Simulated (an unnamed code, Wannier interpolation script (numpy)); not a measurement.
## MnPd: Hall response under strain

Aim: follow the Hall conductivities of MnPd as the cell is strained.

Calculated with the unnamed code; PBE, plane waves, spinors with spin–orbit coupling; Wannier interpolation.

### 1. The starting structure

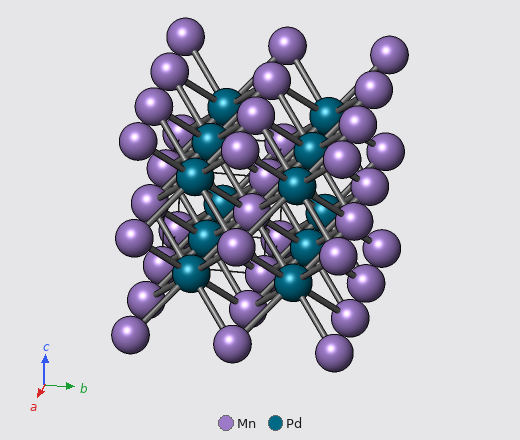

The starting structure, seen slightly off an axis (manganese light purple, palladium blue). 3×2×2 cells are drawn. Some periodic images of atoms are drawn too.

The cell is taken from the Materials Project. The cell comes from a database of computed structures and need not be a phase that has been made.

### 2. The state with spin–orbit coupling, the unnamed code

Without spin–orbit coupling the anomalous Hall conductivity of a collinear magnet vanishes, so the run uses two-component states. It also sets the energy scale for the windows of the Wannier step. With the coupling on, the direction of the moments lowers the symmetry and decides which components may be finite. A path through the zone is solved too, as a test for the model.

Starting order: parallel moments, majority spin along (0.00, 0.00, 1.00).

The input, input.yaml:

```yaml
crystal:
  lattice:
    - [3.11012508, 0.0, 0.0]
    - [0.0, 3.11012508, 0.0]
    - [0.0, 0.0, 3.11012508]
  atoms:
    - { symbol: Mn, position: [0.0, 0.0, 0.0], spin: 3.5, spin_axis: [0.0, 0.0, 1.0] }
    - { symbol: Pd, position: [0.5, 0.5, 0.5] }
kpoints:
  mp_grid: { grid: [7, 7, 7] }
  band_path:
    path:
      - [0.0, 0.0, 0.0]
      - [0.0, 0.5, 0.0]
      - [0.5, 0.5, 0.0]
      - [0.0, 0.0, 0.0]
      - [0.5, 0.5, 0.5]
      - [0.0, 0.5, 0.0]
    npoints: 15
scf:
  occupations: { method: fermi_dirac, width: 0.05 }
  n_extra_bands: 21
  max_iter: 120
hamiltonian:
  xc: pbe
  pseudopotentials: { kind: nc_fr }
magnetization:
  noncollinear: true
  spin_orbit: true
basis:
  ecutwfc: 1040.0
output:
  write_bands: true
  eigenvalues: true
checkpoint:
  write: ck
```

Run with:

```bash
> dft run input.yaml --threads 2 --pin off --max-ram 5120MiB --backend cpu --events-out ev --progress --plain --runs-dir out
```

Numbers of over 12 decimals in the logs are rounded to 6 here.

The log of the run:

```text
Warning: basis.ecutwfc = 1040 eV is below the records' recommended 1306.14654 eV, and the density's cutoff is lower with it unless basis.ecutrho_ratio is high enough to keep the records' density cutoff: compare with a run at a higher cutoff
scf.n_extra_bands = 21 over 33 filled bands (N_el = 33.0): the run solves 54 bands
Engine: dft, aarch64-unknown-linux-gnu
Pseudopotentials: kind: nc_fr
[...]
k-point 0: bands = [... 29 lower, 15.4709, 16.3594, 16.4306, 16.4939, 18.6702, 18.6705, 19.7279, 19.7641, ... 17 higher]
  k-point 1: bands = [... 29 lower, 15.5330, 16.0309, 16.1631, 16.3006, 18.4898, 18.7066, 19.3710, 19.4475, ... 17 higher]
  k-point 2: bands = [... 29 lower, 15.3562, 15.4855, 15.7219, 15.9458, 18.0476, 18.5583, 18.7625, 18.8418, ... 17 higher]
  k-point 39: bands = [... 29 lower, 15.6874, 15.7033, 16.3081, 17.0812, 17.1167, 19.9269, 19.9283, 21.6221, ... 17 higher]
[key lines of the parts left out:]
SCF converged after 13 iterations
Magnetization: |M| = 4.5306 μB,  M = (+0.0000, -0.0000, +4.5306) μB
Free energy (F): -6650.347555 eV
Fermi energy:    17.468984 eV
```

It took 78 s on 2 threads of Arm Neoverse V1, shared host; peak memory 0.67 GiB; 2.6 min of CPU time.

Numbers from this step:

| Property | Result |
| --- | --- |
| Fermi energy | 17.47 eV |
| magnetization | 4.531 μB |

The run ends ferromagnetic, in the typed pattern.

The cutoff lies under the one recommended for these potentials, to save time; total energies need not be converged at it.

### 3. Wannier functions

The dense sums are done on a tight-binding model made from this coarse mesh. The frozen window covers the Fermi energy, where the model has to be best; the outer window reaches high to give the trial orbitals states to project on.

Trial orbitals: Mn 4s, Mn 4p, Mn 3d, Pd 5s, Pd 5p and Pd 4d (36 spinor functions). The windows are counted from the Fermi energy of the run before: outer to 40.8 eV above it, frozen to 3.0 eV.

input.yaml, the sections that differ from step 2:

```yaml
kpoints:
  mp_grid: { grid: [7, 7, 7] }
checkpoint:
  read: ck
  post_process_only: true
output:
  wannier:
    kmesh: [5, 5, 5]
    projections:
      - { species: Mn, l: s, shell: 4 }
      - { species: Mn, l: p, shell: 4 }
      - { species: Mn, l: d, shell: 3 }
      - { species: Pd, l: s, shell: 5 }
      - { species: Pd, l: p, shell: 5 }
      - { species: Pd, l: d, shell: 4 }
    seedname: w
    disentanglement:
      window: [9.13, 58.3]
      frozen_window: [9.13, 20.47]
      conv_tol: 1.0e-07
      mix: 1.0
    minimise: true
    conv_tol: 1.0e-05
    max_iter: 1500
    write_tb: true
    ahc: { kmesh: [15, 15, 15], sigma_tolerance_s_per_cm: 25.0 }
# crystal, scf, hamiltonian, magnetization, basis: as in step 2
```

The log of the run:

```text
[...]
Mn: the file doesn't list 4p, so it is added from the neutral free atom
Pd: the file doesn't list 5s, so it is added from the neutral free atom
Pd: the file doesn't list 5p, so it is added from the neutral free atom
[...]
Crystal: 2 atoms, lattice volume = 30.084 Å³
Basis set: ecut = 1040 eV, 2301 PW (Γ)
Bands: 54, of which v1, the nominal top of the filled ones, is band 33 counted from 1 (32 counted from 0)
[...]
k-point 2: bands = [... 29 lower, 15.3562, 15.4855, 15.7219, 15.9458, 18.0476, 18.5583, 18.7625, 18.8418, ... 17 higher]
  k-point 39: bands = [... 29 lower, 15.6874, 15.7033, 16.3081, 17.0812, 17.1167, 19.9269, 19.9283, 21.6221, ... 17 higher]
Wannier search: line search 1 of at most 1500: gauge-dependent spread (as the search counts it) 16.1234327 Å², largest recent change 8.0e0 Å² and fall left 1.0e-1 Å² against conv_tol 1.0e-5 Å², 0 stops escaped
[key lines of the parts left out:]
Magnetization: |M| = 4.5306 μB,  M = (-0.0000, +0.0000, +4.5306) μB
Free energy (F): -6650.347555 eV
Fermi energy:    17.468984 eV
```

The job ended after 3.8 min (2 threads; peak memory 1.7 GiB; 7.4 min of CPU time).

Read from the output:

```
gauge-invariant spread                         : 25.06 Å²
total spread                                   : 30.77 Å²
line searches of the spread                    : 36
subspace iterations                            : 42
mean miss of frozen states between mesh points : 0.002802 eV
```

The run warns that some states missed the solver's threshold; the test on the path below shows whether that reached the model.

### 4. Sums over the zone

The Berry curvature peaks sharply where spin–orbit coupling splits states near the Fermi energy, so the sum is repeated on finer meshes, and a temperature smooths the occupation step.

A script picks the subspace from the projections, lowers the spread by a short descent, and takes spin and orbital operators from the orthonormalised projections. Pairs of states closer than 0.02 eV are damped in the spin and orbital sums (the key broadening serves the optics alone). Meshes are rounded to multiples of the Wannier mesh, and the results are averaged over the point group, which imposes its zeros and equalities. The tops of the windows are set anew from the energies on the Wannier mesh. Vectors are given as (σ_yz, σ_zx, σ_xy). The axis is that of the majority spin, which the programs print as a positive magnetization (up less down electrons); the magnetic moment of electrons points against their spin, so papers that count along it give the other sign.

The input, berry.in:

```
seed = w
model = projections
fermi_energy = 17.46898
temperature = 100
threads = 2
electrons = 17
moments = 0.000 -0.000 3.740  0.000 -0.000 0.417
meshes = 15 15 15  35 35 35  50 50 50
reduce_mesh = true
outer_window = 9.13 57.96
frozen_window = 9.13 20.47
subspace_iterations = 15
spread_steps = 150
start = atomic
broadening = 0.1
plane = -0.5 -0.5 -0.0  1 0 0  0 1 0
plane_points = 61
node_window = 0.2
node_mesh = 14
tight_binding_limit = true
bands_file = bands.tsv
path = 0 0 0  0 0.5 0  0.5 0.5 0  0 0 0  0.5 0.5 0.5  0 0.5 0
check_window = 1.5
```

Run with:

```bash
> python berry.py berry.in
```

The log of the run:

```text
Wannier interpolation of Berry-phase quantities

 bands 86, functions 36, k-points 125 (5 5 5), neighbours 6
 states in the outer window: 63 to 69; frozen: 20 to 24
 subspace: Omega_I = 25.1412 A^2 after 15 iterations; least singular value of the projections 5.07e-02; spread descent 47 steps; share on the trial orbitals 0.9896
 total spread 40.9879 A^2
   n      centre (A)                     spread (A^2)
   1    0.0000    0.0000    0.0000     1.4588
   2    0.0000    0.0000    0.0000     1.4142
   3    0.0000    0.0000    0.0000     1.7460
   4    0.0000    0.0000    0.0000     1.8281
   5    0.0000    0.0000    0.0000     1.7461
   6    0.0000    0.0000    0.0000     1.8284
[...]
sums are averaged over 16 operations of the point group (8 with time reversal)
 Fermi level of the model for 17 electrons at 100 K: 17.3616 eV (-107 meV from the typed one)

 bands on the path within 1.5 eV of the Fermi level: miss against the run's own, r.m.s. 17.4 meV, largest 75 meV (781 levels)
 model ready after 36 s

 anomalous Hall conductivity at the Fermi level (S/cm)
   mesh            T = 0: yz          zx          xy    |  T: yz          zx          xy       seconds   points summed
   15   15   15          0.0         0.0        27.8  |         0.0         0.0       266.5      11.4      3375
   35   35   35          0.0         0.0      -252.5  |         0.0         0.0      -151.8      17.9      5000
   50   50   50          0.0         0.0       -40.1  |         0.0         0.0       -87.5      41.4     15750
 mesh 15 15 15: spin Hall z:xy x:yz y:zx     136.4    1544.2    1026.0; orbital     191.6     447.3     828.0; Nernst   0.000   0.000  -5.425
 mesh 35 35 35: spin Hall z:xy x:yz y:zx      30.1     886.4     886.5; orbital      89.9     283.4     353.0; Nernst   0.000   0.000  -0.820
 mesh 50 50 50: spin Hall z:xy x:yz y:zx      57.4     914.4     906.2; orbital     190.9     290.2     391.8; Nernst   0.000   0.000  -2.538
 without the off-diagonal position elements, mesh 35 35 35, at T:         0.0         0.0      -147.4
 largest part removed by the averaging on the shifted mesh 15 15 15 (noise of model and mesh): ahc 197, shc 609, ohc 242

 at the Fermi level, T = 100 K: states below 16.991, density of states 0.880 /eV a cell
 anomalous Nernst conductivity yz zx xy (A/(m K)):     0.000     0.000    -2.538
 plasma energies xx yy zz (eV):    6.197    6.197    6.008
 spin moment of the model (muB):    0.000    0.000    4.470
 orbital moment about the atoms (muB):   0.0000   0.0000   0.0417
 spin Hall conductivity ((hbar/e) S/cm); rows current, columns field
   x         0.0        0.0        0.0
             0.0        0.0      914.4
             0.0     -906.2        0.0
   y         0.0        0.0     -914.4
             0.0        0.0        0.0
           906.2        0.0        0.0
   z         0.0       57.4        0.0
           -57.4        0.0        0.0
             0.0        0.0        0.0
 orbital (atom-centred) Hall conductivity ((hbar/e) S/cm); rows current, columns field
   x         0.0        0.0        0.0
             0.0        0.0      290.2
             0.0     -391.8        0.0
   y         0.0        0.0     -290.2
             0.0        0.0        0.0
           391.8        0.0        0.0
   z         0.0      190.9        0.0
          -190.9        0.0        0.0
             0.0        0.0        0.0
[...]
curvature map on 61 x 61 points: largest |Omega| x y z (A^2)        0.0        0.0       12.4

 touching points of neighbouring bands within 0.2 eV: 35 found (14 s; the search isn't exhaustive)
    k (fractional)              lower band  E-EF (eV)  Chern number
   0.4371  -0.0620   0.0000       18       0.172 line or unresolved
  -0.0620   0.4371   0.0000       18       0.172 line or unresolved
   0.0000  -0.4910   0.4267       16      -0.181       -1
  -0.4910   0.0000   0.4267       16      -0.181       -1
   0.5000   0.0517   0.1856       18      -0.173 line or unresolved
   0.0517   0.5000   0.1856       18      -0.173 line or unresolved
  -0.2096   0.0255  -0.5000       18      -0.193 line or unresolved
   0.0255  -0.2096  -0.5000       18      -0.193 line or unresolved
   0.1464   0.0961   0.5000       18      -0.139 line or unresolved
   0.0961   0.1464   0.5000       18      -0.139 line or unresolved
   0.0909   0.4478   0.0000       18       0.087 line or unresolved
   0.4478   0.0909   0.0000       18       0.087 line or unresolved
  -0.4087  -0.4905   0.0000       18       0.048 line or unresolved
  -0.4905  -0.4087   0.0000       18       0.048 line or unresolved
   0.0517   0.5000  -0.1856       18      -0.173 line or unresolved
   0.5000   0.0517  -0.1856       18      -0.173 line or unresolved
  -0.0517   0.5000   0.1856       18      -0.173 line or unresolved
   0.5000  -0.0517   0.1856       18      -0.173 line or unresolved
   0.0558   0.4351   0.0000       18       0.188 line or unresolved
   0.4351   0.0558   0.0000       18       0.188 line or unresolved
   0.0941   0.4576   0.3661       17       0.099 line or unresolved
   0.4576   0.0941   0.3661       17       0.099 line or unresolved
  -0.0634   0.1776   0.5000       18      -0.162 line or unresolved
   0.1776  -0.0634   0.5000       18      -0.162 line or unresolved
  -0.4998  -0.5000   0.0245       17       0.130 line or unresolved
  -0.1367   0.1060  -0.5000       18      -0.135 line or unresolved
   0.1060  -0.1367  -0.5000       18      -0.135 line or unresolved
   0.2102   0.0246   0.5000       18      -0.193 line or unresolved
   0.0246   0.2102   0.5000       18      -0.193 line or unresolved
   0.4576  -0.0941   0.3661       17       0.099 line or unresolved
  -0.0941   0.4576   0.3661       17       0.099 line or unresolved
   0.5000   0.5000  -0.1350       17       0.103       -1
   0.5000  -0.0517  -0.1856       18      -0.173 line or unresolved
  -0.0517   0.5000  -0.1856       18      -0.173 line or unresolved
   0.5000  -0.5000   0.1350       17       0.103       +1

 done after 145 s
```

Wall time 2.4 min (2 threads); peak memory 0.57 GiB.

Counting electrons on the dense mesh moves the Fermi energy by -107 meV from the typed one; the mesh and smearing of the self-consistent run and the miss of the model all enter. All sums of the script use the moved value.

The model follows the run's bands within 1.5 eV of the Fermi energy to 17 meV r.m.s. and 75 meV at worst, inside the 50 and 400 meV that were set as limits.

On the meshes from coarse to fine the Hall conductivity along the spin axis at 100 K reads 267, -152 and -88 S/cm. The last step changes it by about 73 %, so the sum is not converged.

On the meshes from coarse to fine the spin Hall component z:xy at 100 K reads 136, 30 and 57 (hbar/e) S/cm. The last step changes it by about 48 %, so the sum is not converged.

T = 100 K, mesh [50, 50, 50]. The anomalous Hall conductivity, xy by shift of the Fermi energy, zero at the neutral filling:

```tsv
shift of the Fermi energy (eV)	anomalous Hall conductivity, xy (S/cm)
-1.4	-821
-1.2	-648
-1.0	-538
-0.8	-359
-0.6	-579
-0.4	-578
-0.2	-100
0.0	-87.5
0.2	-105
0.4	-203
0.6	-336
0.8	158
1.0	-112
1.2	25.1
1.4	-458
```

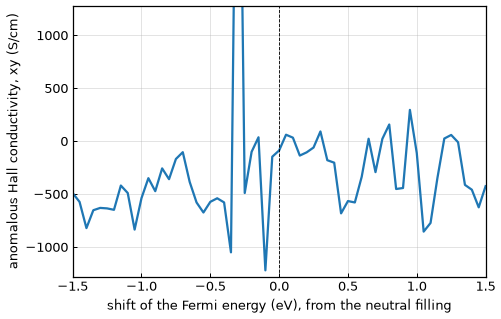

Anomalous Hall conductivity, xy against shift of the Fermi energy.

T = 100 K, mesh [50, 50, 50]. Table of spin Hall conductivity, z:xy by shift of the Fermi energy, zero at the neutral filling:

```tsv
shift of the Fermi energy (eV)	spin Hall conductivity, z:xy ((hbar/e) S/cm)
-1.50	410
-1.25	718
-1.00	613
-0.75	229
-0.50	-65.4
-0.25	-88.2
0.00	57.4
0.25	70.5
0.50	36.6
0.75	29
1.00	-366
1.25	123
1.50	-120
```

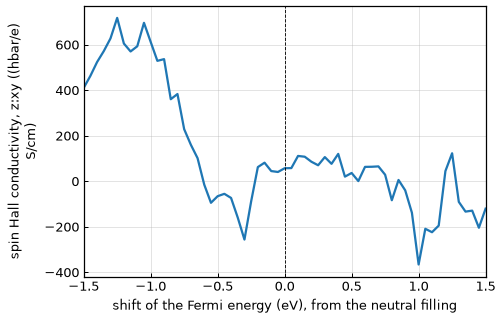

Spin Hall conductivity, z:xy, plotted against shift of the Fermi energy.

### 5. The state with spin–orbit coupling, the unnamed code

The cell is changed (volume strain +0.060, counted from the unstrained cell), and the chain is run anew.

Starting order: parallel moments, majority spin along (0.00, 0.00, 1.00).

The cell differs from the one that the last finished run ended in (a 3.110 → 3.171 Å, b 3.110 → 3.171 Å, c 3.110 → 3.171 Å).

input.yaml, the sections that differ from step 3:

```yaml
crystal:
  lattice:
    - [3.17112341, 0.0, 0.0]
    - [0.0, 3.17112341, 0.0]
    - [0.0, 0.0, 3.17112341]
  atoms:
    - { symbol: Mn, position: [0.0, 0.0, 0.0], spin: 3.5, spin_axis: [0.0, 0.0, 1.0] }
    - { symbol: Pd, position: [0.5, 0.5, 0.5] }
kpoints:
  mp_grid: { grid: [7, 7, 7] }
  band_path:
    path:
      - [0.0, 0.0, 0.0]
      - [0.0, 0.5, 0.0]
      - [0.5, 0.5, 0.0]
      - [0.0, 0.0, 0.0]
      - [0.5, 0.5, 0.5]
      - [0.0, 0.5, 0.0]
    npoints: 15
output:
  write_bands: true
  eigenvalues: true
checkpoint:
  write: ck
# scf, hamiltonian, magnetization, basis: as in step 3
```

Run with:

```bash
> dft run input.yaml --threads 2 --pin off --max-ram 5120MiB --backend cpu --events-out ev --progress --plain --runs-dir out
```

The log of the run:

```text
[...]
Crystal: 2 atoms, lattice volume = 31.889 Å³
Basis set: ecut = 1040 eV, 2469 PW (Γ)
Bands: 54, of which v1, the nominal top of the filled ones, is band 33 counted from 1 (32 counted from 0)
Symmetry: 8 space group operations + 8 with time reversal
[...]
k-points: 40 of 343 (time reversal used)
[...]
k-point 0: bands = [... 29 lower, 14.2438, 15.0411, 15.1165, 15.1812, 17.4411, 17.4413, 18.4246, 18.4597, ... 17 higher]
  k-point 1: bands = [... 29 lower, 14.2975, 14.7435, 14.8820, 15.0003, 17.2842, 17.4732, 18.1031, 18.1765, ... 17 higher]
  k-point 2: bands = [... 29 lower, 14.1206, 14.2703, 14.4630, 14.6794, 16.8969, 17.2970, 17.5519, 17.6281, ... 17 higher]
  k-point 39: bands = [... 29 lower, 14.5306, 14.5431, 15.2394, 15.9389, 15.9719, 18.6332, 18.6347, 20.1156, ... 17 higher]
[key lines of the parts left out:]
SCF converged after 13 iterations
Magnetization: |M| = 4.5433 μB,  M = (+0.0000, -0.0000, +4.5433) μB
Free energy (F): -6650.331755 eV
Fermi energy:    16.239585 eV
```

Run time: 76 s. Hardware: 2 threads; peak memory 0.69 GiB.

Numbers from this step:

```yaml
fermi_energy: 16.24 eV
magnetization: 4.543 μB
```

The run ends ferromagnetic, in the typed pattern.

### 6. Wannier functions

The Wannier step is made anew for this run.

Trial orbitals: Mn 4s, Mn 4p, Mn 3d, Pd 5s, Pd 5p and Pd 4d (36 spinor functions). The windows are counted from the Fermi energy of the run before: outer to 39.3 eV above it, frozen to 3.0 eV.

input.yaml, the sections that differ from step 5:

```yaml
kpoints:
  mp_grid: { grid: [7, 7, 7] }
checkpoint:
  read: ck
  post_process_only: true
output:
  wannier:
    kmesh: [4, 4, 4]
    projections:
      - { species: Mn, l: s, shell: 4 }
      - { species: Mn, l: p, shell: 4 }
      - { species: Mn, l: d, shell: 3 }
      - { species: Pd, l: s, shell: 5 }
      - { species: Pd, l: p, shell: 5 }
      - { species: Pd, l: d, shell: 4 }
    seedname: w
    disentanglement: { window: [8.25, 55.51], frozen_window: [8.25, 19.24] }
# crystal, scf, hamiltonian, magnetization, basis: as in step 5
```

The log of the run:

```text
[...]
Mn: the file doesn't list 4p, so it is added from the neutral free atom
Pd: the file doesn't list 5s, so it is added from the neutral free atom
Pd: the file doesn't list 5p, so it is added from the neutral free atom
[...]
Crystal: 2 atoms, lattice volume = 31.889 Å³
Basis set: ecut = 1040 eV, 2469 PW (Γ)
Bands: 54, of which v1, the nominal top of the filled ones, is band 33 counted from 1 (32 counted from 0)
[...]
--- Band table (eV; the first three rows and the last of 40) ---
  k-point 0: bands = [... 29 lower, 14.2438, 15.0411, 15.1165, 15.1812, 17.4411, 17.4413, 18.4246, 18.4597, ... 17 higher]
  k-point 1: bands = [... 29 lower, 14.2975, 14.7435, 14.8820, 15.0003, 17.2842, 17.4732, 18.1031, 18.1765, ... 17 higher]
  k-point 2: bands = [... 29 lower, 14.1206, 14.2703, 14.4630, 14.6794, 16.8969, 17.2970, 17.5519, 17.6281, ... 17 higher]
  k-point 39: bands = [... 29 lower, 14.5306, 14.5431, 15.2394, 15.9389, 15.9719, 18.6332, 18.6347, 20.1156, ... 17 higher]
[key lines of the parts left out:]
Magnetization: |M| = 4.5433 μB,  M = (-0.0000, -0.0000, +4.5433) μB
Free energy (F): -6650.331755 eV
Fermi energy:    16.239585 eV
```

It took 2.3 min on 2 threads; peak memory 1 GiB.

The run warns that some states missed the solver's threshold; the test on the path below shows whether that reached the model.

The run wrote the overlaps, projections and energies for the next step.

(Continued in part 2 of 2.)

[Logs and program files are shortened in this print: banners, set-up blocks, solver, clock and traceback lines can be left out without a mark of their own.]

[Logs are printed without paths, hosts, clocks, repeated set-up lines and the standing remarks that a program may print on its own settings, such as how far it seeks lower states.]

[Hosts, paths, dates, database ids (printed as entryN), source tags and the programs' standing remarks are cut or masked in the printed files.]

[Where a cell is said to come from a database of computed structures, the database is the Materials Project.]

[Lattice constants of own cells that a recipe calls measured were typed without a cited source.]
